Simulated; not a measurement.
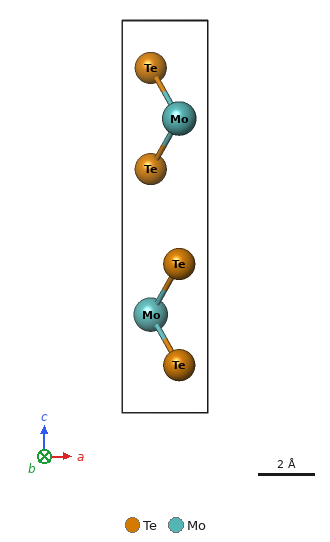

The starting structure (ball-and-stick view of the cell of the calculation, along the b axis). An atom can appear more than once, as a periodic image. Near neighbours in the periodic cell (some may lie outside the picture): Te has 3 Mo at 2.74 Å; Mo has 6 Te at 2.74 Å.

MoTe$_{2}$: geometry relaxation (part 1 of 2)

- system: MoTe$_{2}$ (P6₃/mmc, 6 atoms in the cell)
- method: DFT PBEsol, scalar-relativistic, plane waves, PAW, spin-polarised

The structure derives from an entry of the Crystallography Open Database.

Input file
```yaml
crystal:
  lattice:
    - [3.55278313, 0.0, 0.0]
    - [-1.776391565, 3.0768004446, 0.0]
    - [0.0, 0.0, 14.1109584054]
  atoms:
    - { symbol: Te, position: [0.3333333333, 0.6666666667, 0.621] }
    - { symbol: Te, position: [0.6666666667, 0.3333333333, 0.121] }
    - { symbol: Te, position: [0.3333333333, 0.6666666667, 0.879] }
    - { symbol: Te, position: [0.6666666667, 0.3333333333, 0.379] }
    - { symbol: Mo, position: [0.3333333333, 0.6666666667, 0.25], spin: 2.0 }
    - { symbol: Mo, position: [0.6666666667, 0.3333333333, 0.75], spin: 2.0 }
basis:
  ecutwfc: 420
  ecutrho_ratio: 4
kpoints:
  mp_grid: { grid: [10, 10, 2] }
hamiltonian:
  xc: pbesol
scf:
  occupations: { method: gaussian, width: 0.05 }
output:
  forces: true
  stress: true
  eigenvalues: true
  populations: true
magnetization:
  spin_polarized: true
relax:
  f_tol: 0.01
  max_steps: 60
  cell: { stress_tol: 0.04 }
```

Launched with:
```bash
dft run input.yaml --threads 4 --pin off --max-ram 7168MiB --backend cpu --events-out ev --progress --plain --runs-dir out
```

What the program printed
```
Engine: dft, aarch64-unknown-linux-gnu
Pseudopotentials: kind: paw
Pseudopotential: Te, paw, valence charge 16, recommended cutoff 420 eV (normal), Te.paw
Pseudopotential: Mo, paw, valence charge 14, recommended cutoff 420 eV (normal), Mo.paw
Functional definition: PBEsol
  exchange = pbesol_x
  correlation = pbesol_c
Crystal: 6 atoms, lattice volume = 154.250 Å³
Basis set: ecut = 420 eV, 2981 PW (Γ), exchange–correlation on 48×48×192 points (8 copies of the dense FFT grid, shifted against one another)
Bands: 58, of which v1, the nominal top of the filled ones, is band 46 counted from 1 (45 counted from 0)
Symmetry: 24 space group operations
Space group: P63/mmc (ITA 194), of the structure as read, at distance tolerance 5.4e-5 Å
Magnetic group: BNS 194.263 (UNI 1493), of the structure as read, at distance tolerance 5.4e-5 Å
k-points: 28 of 200
Non-local potential: Te, projectors of the file, l = 0: 2, l = 1: 2, l = 2: 2, l = 3: 2
Non-local potential: Mo, projectors of the file, l = 0: 3, l = 1: 2, l = 2: 2, l = 3: 1
PAW form: soft (Blöchl's): semilocal exchange-correlation on the pseudo side does not see the compensation charge
PAW frozen core: Te, regenerated for the run's functional, and the local potential with it (the file was generated under x = pbe(κ = 0.804, μ = 0.2195149727645171), c = pbe(β = 0.06672455060314922))
PAW frozen core: Mo, regenerated for the run's functional, and the local potential with it (the file was generated under x = pbe(κ = 0.804, μ = 0.2195149727645171), c = pbe(β = 0.06672455060314922))
PAW one-centre angular grid: Te, 590 points (default); XC on 64 Gauss nodes
PAW one-centre angular grid: Mo, 590 points (default); XC on 64 Gauss nodes
Initial density: superposition of atomic densities (chi_scale 0.1, normalization cell)
Starting moments: Σ|m| = 4 μB on 2 of 6 sites
Initial wavefunctions: pseudopotential atomic-orbital guess
Functional: x = pbesol(κ = 0.804, μ = 0.12345679012345678), c = pbesol(β = 0.046)
SCF iter   1: F=—  HF=-37402.332476 eV  |F-HF|=—  |Δ(HF+E_count)|=         —  Δρ=3.70e-2 (↑3.70e-2 ↓1.92e-2)  dr2=3.84e0  dr2_m=5.71e-1  M=0.541 μB ∫|m|=2.620 μB  β_m=0.30  ethr=3.10e-3  ⟨swp⟩=7.5  Hψ=12729  notcnv=0  defer=7
Mixer restart at iter 1: flushing history
preconditioner: auto → Kerker (q_TF=auto, 2.503 Å⁻¹)  [metal: Δε(μ)=0.011 eV  Ē_g=8.253 eV  σ=0.050 eV  W_gap=0.12  n_scr=52 (ndim 8)  ℏωp=17.9 eV  f_vac=0.010  D(μ)=3.36/eV (n_scr^D=8)]
spin=Collinear: Kerker preconditioning applied to the charge; magnetization (m = ρ↑ − ρ↓) channel mixes plain (no charge-response kernel on spin).
SCF iter   2: F=—  HF=-37402.086312 eV  |F-HF|=—  |Δ(HF+E_count)|=   2.46e-1  Δρ=2.76e-2 (↑2.76e-2 ↓1.54e-2)  dr2=2.09e0  dr2_m=3.74e-1  M=0.316 μB ∫|m|=2.300 μB  β_m=0.65  ethr=3.10e-3  ⟨swp⟩=2.0  Hψ=4171  notcnv=0  defer=151
SCF iter   3: F=—  HF=-37402.523627 eV  |F-HF|=—  |Δ(HF+E_count)|=   4.37e-1  Δρ=8.02e-3 (↑4.43e-3 ↓8.02e-3)  dr2=4.46e-1  dr2_m=4.10e-2  M=0.000 μB ∫|m|=1.080 μB  β_m=0.82  ethr=2.27e-3  ⟨swp⟩=2.6  Hψ=4890  notcnv=0  defer=242
SCF iter   4: F=—  HF=-37402.606215 eV  |F-HF|=—  |Δ(HF+E_count)|=   8.26e-2  Δρ=3.66e-3 (↑3.66e-3 ↓2.00e-3)  dr2=7.41e-2  dr2_m=5.78e-3  M=0.000 μB ∫|m|=0.376 μB  β_m=0.91  ethr=4.85e-4  ⟨swp⟩=2.9  Hψ=4660  notcnv=0  defer=247
SCF iter   5: F=—  HF=-37402.638124 eV  |F-HF|=—  |Δ(HF+E_count)|=         —  Δρ=1.07e-3 (↑1.07e-3 ↓9.55e-4)  dr2=8.41e-3  dr2_m=4.20e-4  M=0.000 μB ∫|m|=0.025 μB  β_m=0.91  ethr=8.06e-5  ⟨swp⟩=2.0  Hψ=5114  notcnv=0  defer=254
SCF iter   6: F=—  HF=-37402.639260 eV  |F-HF|=—  |Δ(HF+E_count)|=   1.14e-3  Δρ=5.16e-4 (↑5.16e-4 ↓3.77e-4)  dr2=1.48e-3  dr2_m=1.35e-4  M=0.000 μB ∫|m|=0.022 μB  β_m=0.96  ethr=9.14e-6  ⟨swp⟩=2.0  Hψ=4116  notcnv=0  defer=254
SCF iter   7: F=—  HF=-37402.639363 eV  |F-HF|=—  |Δ(HF+E_count)|=   1.03e-4  Δρ=2.78e-4 (↑2.78e-4 ↓1.96e-4)  dr2=2.77e-4  dr2_m=5.19e-5  M=0.000 μB ∫|m|=0.009 μB  β_m=0.88  ethr=1.61e-6  ⟨swp⟩=2.2  Hψ=4273  notcnv=0  defer=254
SCF iter   8: F=—  HF=-37402.639347 eV  |F-HF|=—  |Δ(HF+E_count)|=   1.56e-5  Δρ=1.69e-4 (↑1.69e-4 ↓7.74e-5)  dr2=1.15e-4  dr2_m=1.71e-5  M=0.000 μB ∫|m|=0.007 μB  β_m=0.94  ethr=3.01e-7  ⟨swp⟩=3.0  Hψ=6269  notcnv=0  defer=254
SCF iter   9: F=—  HF=-37402.639361 eV  |F-HF|=—  |Δ(HF+E_count)|=   1.36e-5  Δρ=5.62e-5 (↑5.62e-5 ↓2.46e-5)  dr2=1.72e-5  dr2_m=5.87e-7  M=0.000 μB ∫|m|=0.001 μB  β_m=0.89  ethr=1.26e-7  ⟨swp⟩=2.0  Hψ=4168  notcnv=0  defer=254
SCF iter  10: F=—  HF=-37402.639363 eV  |F-HF|=—  |Δ(HF+E_count)|=   2.48e-6  Δρ=2.35e-5 (↑5.40e-6 ↓2.35e-5)  dr2=1.68e-6  dr2_m=2.55e-7  M=0.000 μB ∫|m|=0.001 μB  β_m=0.93  ethr=1.87e-8  ⟨swp⟩=2.1  Hψ=4371  notcnv=0  defer=254
SCF iter  11: F=—  HF=-37402.639364 eV  |F-HF|=—  |Δ(HF+E_count)|=   2.54e-7  Δρ=2.70e-6 (↑2.70e-6 ↓2.02e-6)  dr2=1.47e-8  dr2_m=5.50e-9  M=0.000 μB ∫|m|=0.000 μB  β_m=0.97  ethr=1.83e-9  ⟨swp⟩=2.1  Hψ=4319  notcnv=0  defer=254
SCF iter  12: F=—  HF=-37402.639364 eV  |F-HF|=—  |Δ(HF+E_count)|=   9.19e-9  Δρ=4.92e-7 (↑4.92e-7 ↓4.88e-7)  dr2=1.74e-9  dr2_m=8.09e-11  M=0.000 μB ∫|m|=0.000 μB  β_m=0.98  ethr=1.60e-11  ⟨swp⟩=2.0  Hψ=5035  notcnv=0  defer=254
SCF iter  13: F=-37402.639364 eV  HF=-37402.639364 eV  |F-HF|=2.70e-9  |Δ(HF+E_count)|=  7.06e-10  Δρ=3.67e-7 (↑3.55e-7 ↓3.67e-7)  dr2=2.94e-9  dr2_m=4.95e-13  M=0.000 μB ∫|m|=0.000 μB  ethr=1.89e-12  ⟨swp⟩=9.2  Hψ=12050  notcnv=0
WARN: the starting moments were not kept: the SCF closed with an absolute magnetisation of 8.4e-7 μB, where they sum to 4 μB in size (2 sites). That is at most 0.1 of that sum. Measured as dr2_m measures the in/out step, that magnetisation stands 2.8e-14 eV from none, at or under the dr2_threshold of 1.0e-7 eV: it is no larger than a step whose dr2_m would equal this threshold. The system may hold no moment; this SCF shows only that its start led to no more than that. To try another start: raise the starting moments (crystal.atoms[].spin, magnetization.per_species, magnetization.initial_magnetization, or on a non-collinear deck that types none of these the spinor_matrix: blocks that start its atoms; where the total moment is fixed, keep their sum and leave initial_magnetization as it is; typed ones take the place of any that the run laid by itself, positive ones on a crystal's lanthanoids without a Hubbard term where scf.initial_density.shell_occupations: [] is typed) or, if the notice of its spin-set hold's release reads "site moments contracting" or "site moments show no strong build", lengthen the hold (scf.mixing.spin_hold: { on: { confirm: 4 } }). Each may lead to a state that holds a moment. A second SCF, from the converged charge density, with the starting moments and any scf.initial_density.shell_occupations laid on it anew, would have followed, and was not run: the deck does not ask for one (magnetization.retry_lost_moments is false, the default). To let it run, set magnetization.retry_lost_moments: true and run the deck again, where that key's refused combinations let it; where memory then withholds it, that run's warning says so.
SCF 1 converged in 13 iterations: F = -37402.639364 eV  dr2 = 2.94e-9
  greatest PAW one-centre occupation: 0.999 electrons in one spin orbital (limit 2), on the Mo atom at site 5 (counted from 0), in its partial waves of l = 0
relax step   1: F+E_penalty+E_count = -37402.63936361 eV  Δ(F+E_penalty+E_count) = +0.000e0 eV  max|allowed force component| = 4.744e-1 eV/Å  Δτ_max = 0.0000 Å  P = -3.833 GPa  Ω = 154.250 Å³  (13 SCF iters, dr2 threshold 1.00e-7 eV, accepted)
Crystal: 6 atoms, lattice volume = 138.855 Å³
Basis set: ecut = 420 eV, 2711 PW (Γ), exchange–correlation on 48×48×192 points (8 copies of the dense FFT grid, shifted against one another)
Initial density: handed on by an earlier stage of this run
Starting moments: Σ|m| = 4 μB on 2 of 6 sites; this step starts from the density that it was given
Initial wavefunctions: those handed on with the density
iter 1 solved again at ethr=5.88e-5 eV; its pass at ethr=3.10e-3 eV (dr2=5.41e-2 eV) is discarded
SCF iter   1: F=—  HF=-37402.344927 eV  |F-HF|=—  |Δ(HF+E_count)|=         —  Δρ=4.06e-3 (↑4.06e-3 ↓3.67e-3)  dr2=5.57e-2  dr2_m=1.28e-2  M=0.000 μB ∫|m|=0.138 μB  β_m=0.30  ethr=5.88e-5  ⟨swp⟩=2.1  Hψ=16277  notcnv=0
preconditioner: auto → Resta (q_TF=auto, 2.547 Å⁻¹)  ε∞=5.8  [insulator: Δε(μ)=0.748 eV  Ē_g=8.646 eV  σ=0.050 eV  W_gap=1.00  n_scr=52 (ndim 8)  ℏωp=18.9 eV  f_vac=0.013  D(μ)=0.00/eV (n_scr^D=0)  ε∞_Penn≈5.8]
spin=Collinear: Resta preconditioning applied to the charge; magnetization (m = ρ↑ − ρ↓) channel mixes plain (no charge-response kernel on spin).
SCF iter   2: F=—  HF=-37402.370496 eV  |F-HF|=—  |Δ(HF+E_count)|=   2.56e-2  Δρ=3.02e-3 (↑2.78e-3 ↓3.02e-3)  dr2=4.24e-2  dr2_m=7.25e-3  M=0.000 μB ∫|m|=0.106 μB  β_m=0.65  ethr=5.88e-5  ⟨swp⟩=1.1  Hψ=3257  notcnv=0
SCF iter   3: F=—  HF=-37402.417251 eV  |F-HF|=—  |Δ(HF+E_count)|=   4.68e-2  Δρ=5.78e-4 (↑5.54e-4 ↓5.78e-4)  dr2=1.29e-3  dr2_m=1.53e-4  M=0.000 μB ∫|m|=0.016 μB  β_m=0.67  ethr=4.60e-5  ⟨swp⟩=3.7  Hψ=6209  notcnv=0
SCF iter   4: F=—  HF=-37402.416699 eV  |F-HF|=—  |Δ(HF+E_count)|=   5.51e-4  Δρ=2.56e-4 (↑2.56e-4 ↓1.76e-4)  dr2=2.35e-4  dr2_m=1.20e-5  M=0.000 μB ∫|m|=0.004 μB  β_m=0.84  ethr=1.40e-6  ⟨swp⟩=2.0  Hψ=4257  notcnv=0
SCF iter   5: F=—  HF=-37402.417038 eV  |F-HF|=—  |Δ(HF+E_count)|=   3.39e-4  Δρ=9.89e-5 (↑9.89e-5 ↓6.98e-5)  dr2=8.07e-5  dr2_m=5.17e-7  M=0.000 μB ∫|m|=0.001 μB  β_m=0.92  ethr=2.56e-7  ⟨swp⟩=2.0  Hψ=4559  notcnv=0
SCF iter   6: F=—  HF=-37402.417060 eV  |F-HF|=—  |Δ(HF+E_count)|=   2.17e-5  Δρ=1.73e-5 (↑1.49e-5 ↓1.73e-5)  dr2=3.66e-6  dr2_m=1.34e-8  M=0.000 μB ∫|m|=0.000 μB  β_m=0.86  ethr=8.78e-8  ⟨swp⟩=2.6  Hψ=5083  notcnv=0
SCF iter   7: F=—  HF=-37402.417060 eV  |F-HF|=—  |Δ(HF+E_count)|=   1.60e-7  Δρ=6.33e-6 (↑6.33e-6 ↓5.18e-6)  dr2=6.33e-7  dr2_m=7.99e-10  M=0.000 μB ∫|m|=0.000 μB  β_m=0.93  ethr=3.98e-9  ⟨swp⟩=3.0  Hψ=5761  notcnv=0
SCF iter   8: F=—  HF=-37402.417060 eV  |F-HF|=—  |Δ(HF+E_count)|=   7.66e-8  Δρ=1.41e-6 (↑1.41e-6 ↓1.07e-6)  dr2=2.44e-8  dr2_m=1.15e-10  M=0.000 μB ∫|m|=0.000 μB  β_m=0.97  ethr=6.88e-10  ⟨swp⟩=2.0  Hψ=3836  notcnv=0
SCF iter   9: F=-37402.417060 eV  HF=-37402.417060 eV  |F-HF|=3.49e-8  |Δ(HF+E_count)|=   9.04e-9  Δρ=1.43e-6 (↑1.40e-6 ↓1.43e-6)  dr2=3.77e-8  dr2_m=1.49e-12  M=0.000 μB ∫|m|=0.000 μB  ethr=2.65e-11  ⟨swp⟩=2.2  Hψ=8679  notcnv=0
the starting moments were not kept: the SCF closed with an absolute magnetisation of 1.7e-6 μB, where they sum to 4 μB in size (2 sites). That is at most 0.1 of that sum. Measured as dr2_m measures the in/out step, that magnetisation stands 1.4e-13 eV from none, at or under the dr2_threshold of 6.0e-7 eV: it is no larger than a step whose dr2_m would equal this threshold.
SCF 2 converged in 9 iterations: F = -37402.417060 eV  dr2 = 3.77e-8
[... from here on the iterations of each SCF are left out, up to the last one ...]
relax step   2: F+E_penalty+E_count = -37402.41706012 eV  Δ(F+E_penalty+E_count) = +2.223e-1 eV  max|allowed force component| = 1.130e0 eV/Å  Δτ_max = 0.0273 Å  P = +9.255 GPa  Ω = 138.855 Å³  energy of the carried Pulay correction = +2.906e-3 eV  (9 SCF iters, dr2 threshold 6.00e-7 eV, rejected (line search))
Crystal: 6 atoms, lattice volume = 148.753 Å³
Basis set: ecut = 420 eV, 2861 PW (Γ), exchange–correlation on 48×48×192 points (8 copies of the dense FFT grid, shifted against one another)
preconditioner: auto → Resta (q_TF=auto, 2.518 Å⁻¹)  ε∞=6.0  [insulator: Δε(μ)=0.668 eV  Ē_g=8.136 eV  σ=0.050 eV  W_gap=1.00  n_scr=52 (ndim 8)  ℏωp=18.3 eV  f_vac=0.015  D(μ)=0.00/eV (n_scr^D=0)  ε∞_Penn≈6.0]
spin=Collinear: Resta preconditioning applied to the charge; magnetization (m = ρ↑ − ρ↓) channel mixes plain (no charge-response kernel on spin).
the starting moments were not kept: the SCF closed with an absolute magnetisation of 3.9e-8 μB, where they sum to 4 μB in size (2 sites). That is at most 0.1 of that sum. Measured as dr2_m measures the in/out step, that magnetisation stands 7.9e-17 eV from none, at or under the dr2_threshold of 3.8e-11 eV: it is no larger than a step whose dr2_m would equal this threshold.
SCF 3 converged in 13 iterations: F = -37402.716762 eV  dr2 = 5.74e-14
relax step   3: F+E_penalty+E_count = -37402.71676198 eV  Δ(F+E_penalty+E_count) = -7.740e-2 eV  max|allowed force component| = 7.625e-2 eV/Å  Δτ_max = 0.0004 Å  P = -0.556 GPa  Ω = 148.753 Å³  energy of the carried Pulay correction = +1.003e-3 eV  (13 SCF iters, accepted)
Crystal: 6 atoms, lattice volume = 148.191 Å³
Basis set: ecut = 420 eV, 2849 PW (Γ), exchange–correlation on 48×48×192 points (8 copies of the dense FFT grid, shifted against one another)
preconditioner: auto → Resta (q_TF=auto, 2.520 Å⁻¹)  ε∞=6.0  [insulator: Δε(μ)=0.706 eV  Ē_g=8.186 eV  σ=0.050 eV  W_gap=1.00  n_scr=52 (ndim 8)  ℏωp=18.3 eV  f_vac=0.015  D(μ)=0.00/eV (n_scr^D=0)  ε∞_Penn≈6.0]
spin=Collinear: Resta preconditioning applied to the charge; magnetization (m = ρ↑ − ρ↓) channel mixes plain (no charge-response kernel on spin).
the starting moments were not kept: the SCF closed with an absolute magnetisation of 1.1e-6 μB, where they sum to 4 μB in size (2 sites). That is at most 0.1 of that sum. Measured as dr2_m measures the in/out step, that magnetisation stands 5.2e-14 eV from none, at or under the dr2_threshold of 6.0e-7 eV: it is no larger than a step whose dr2_m would equal this threshold.
SCF 4 converged in 7 iterations: F = -37402.718099 eV  dr2 = 1.92e-7
relax step   4: F+E_penalty+E_count = -37402.71809931 eV  Δ(F+E_penalty+E_count) = -1.337e-3 eV  max|allowed force component| = 2.234e-2 eV/Å  Δτ_max = 0.0029 Å  P = +0.018 GPa  Ω = 148.191 Å³  energy of the carried Pulay correction = +1.108e-3 eV  (7 SCF iters, dr2 threshold 6.00e-7 eV, accepted)
Crystal: 6 atoms, lattice volume = 147.813 Å³
preconditioner: auto → Resta (q_TF=auto, 2.521 Å⁻¹)  ε∞=6.0  [insulator: Δε(μ)=0.713 eV  Ē_g=8.189 eV  σ=0.050 eV  W_gap=1.00  n_scr=52 (ndim 8)  ℏωp=18.3 eV  f_vac=0.015  D(μ)=0.00/eV (n_scr^D=0)  ε∞_Penn≈6.0]
spin=Collinear: Resta preconditioning applied to the charge; magnetization (m = ρ↑ − ρ↓) channel mixes plain (no charge-response kernel on spin).
the starting moments were not kept: the SCF closed with an absolute magnetisation of 7.4e-7 μB, where they sum to 4 μB in size (2 sites). That is at most 0.1 of that sum. Measured as dr2_m measures the in/out step, that magnetisation stands 3.0e-14 eV from none, at or under the dr2_threshold of 9.1e-8 eV: it is no larger than a step whose dr2_m would equal this threshold.
SCF 5 converged in 7 iterations: F = -37402.718264 eV  dr2 = 1.68e-10
relax step   5: F+E_penalty+E_count = -37402.71826429 eV  Δ(F+E_penalty+E_count) = -1.650e-4 eV  max|allowed force component| = 1.049e-2 eV/Å  Δτ_max = 0.0034 Å  P = +0.045 GPa  Ω = 147.813 Å³  energy of the carried Pulay correction = +1.179e-3 eV  (7 SCF iters, dr2 threshold 9.13e-8 eV, accepted)
Crystal: 6 atoms, lattice volume = 148.084 Å³
preconditioner: auto → Resta (q_TF=auto, 2.520 Å⁻¹)  ε∞=6.0  [insulator: Δε(μ)=0.716 eV  Ē_g=8.185 eV  σ=0.050 eV  W_gap=1.00  n_scr=52 (ndim 8)  ℏωp=18.3 eV  f_vac=0.015  D(μ)=0.00/eV (n_scr^D=0)  ε∞_Penn≈6.0]
spin=Collinear: Resta preconditioning applied to the charge; magnetization (m = ρ↑ − ρ↓) channel mixes plain (no charge-response kernel on spin).
the starting moments were not kept: the SCF closed with an absolute magnetisation of 6.9e-7 μB, where they sum to 4 μB in size (2 sites). That is at most 0.1 of that sum. Measured as dr2_m measures the in/out step, that magnetisation stands 2.2e-14 eV from none, at or under the dr2_threshold of 1.9e-8 eV: it is no larger than a step whose dr2_m would equal this threshold.
SCF 6 converged in 8 iterations: F = -37402.718313 eV  dr2 = 2.80e-9
relax step   6: F+E_penalty+E_count = -37402.71831290 eV  Δ(F+E_penalty+E_count) = -4.861e-5 eV  max|allowed force component| = 3.199e-4 eV/Å  Δτ_max = 0.0024 Å  P = +0.003 GPa  Ω = 148.084 Å³  energy of the carried Pulay correction = +1.128e-3 eV  (8 SCF iters, dr2 threshold 1.88e-8 eV, accepted)
Initial wavefunctions: pseudopotential atomic-orbital guess (no wavefunctions were taken with the density)
iter 1 solved again at ethr=1.46e-7 eV; its pass at ethr=3.10e-3 eV (dr2=1.34e-4 eV) is discarded
```

The PBEsol cell relaxation behind this (6 atoms in its input) needed 48 s of wall time on 4 threads of Arm Neoverse V2, with a peak memory of 0.77 GiB. The host was shared with other jobs. The program was a development build.
